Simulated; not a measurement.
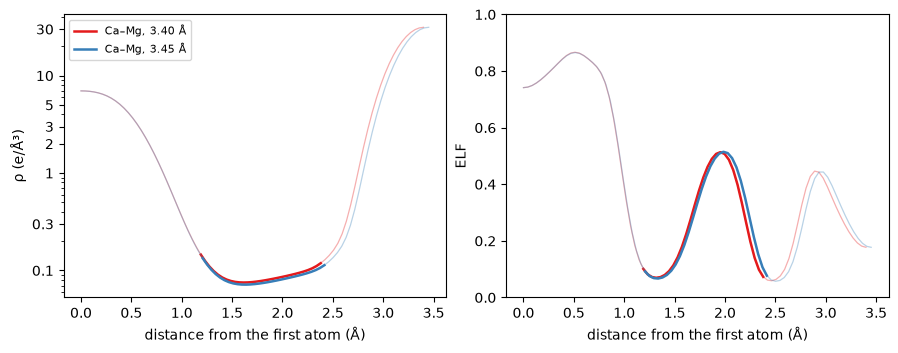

The picture shows: CaMg. Valence charge density (pseudo) and ELF along straight lines between neighbouring atoms. Thin, pale parts lie inside the atomic spheres.

Space group P4mm; a structure from a database of computed crystals, not necessarily the ambient phase; changed on purpose from its base cell (mode 4 frozen in at -0.027 Å, equal normal strain along x, y and z +0.0250).

All numbers below come from DFT LDA, scalar-relativistic, plane waves, PAW.

The density is the valence pseudo-density of a PAW calculation; it isn't the true density close to the nuclei.

Input

```
crystal:
  lattice:
    - [3.9547284438, 0.0, 0.0]
    - [0.0, 3.9547284438, 0.0]
    - [0.0, 0.0, 3.9547284438]
  atoms:
    - { symbol: Ca, position: [0.0042752911, 0.0, 0.0] }
    - { symbol: Mg, position: [0.4929502113, 0.5, 0.5] }
basis:
  ecutwfc: 520.0
kpoints:
  mp_grid: { grid: [12, 12, 12] }
hamiltonian:
  xc: lda
scf:
  occupations: { method: gaussian, width: 0.15 }
output:
  forces: true
  stress: true
  eigenvalues: true
  write_density: true
  write_potential: true
  elf: true
  volumetric_format: npy
```

Command:

```sh
dft run input.yaml --threads 1 --pin off --max-ram 2048MiB --backend cpu --events-out ev --progress --plain --runs-dir out
```

Below, planes, directions and counts refer to the conventional cell (a = 3.95 Å, b = 3.95 Å, c = 3.95 Å, α = 90.00°, β = 90.00°, γ = 90.00°).

Compare the contacts.

Ca–Mg (3.40 Å): ρ at the midpoint is about 0.08 e/Å³; the ELF is about 0.35 at the midpoint (no localised pair shows between them).
Ca–Mg (3.45 Å): the density is about 0.07 e/Å³ at the midpoint; the ELF is about 0.35 at the midpoint (no localised pair shows between them).

The LDA single point behind this (2 atoms in its input) needed 7.1 s (wall time) on one thread of AMD EPYC 9R45 (Zen 5), with a peak memory of 0.56 GiB. The host was shared, and the program was a development build.
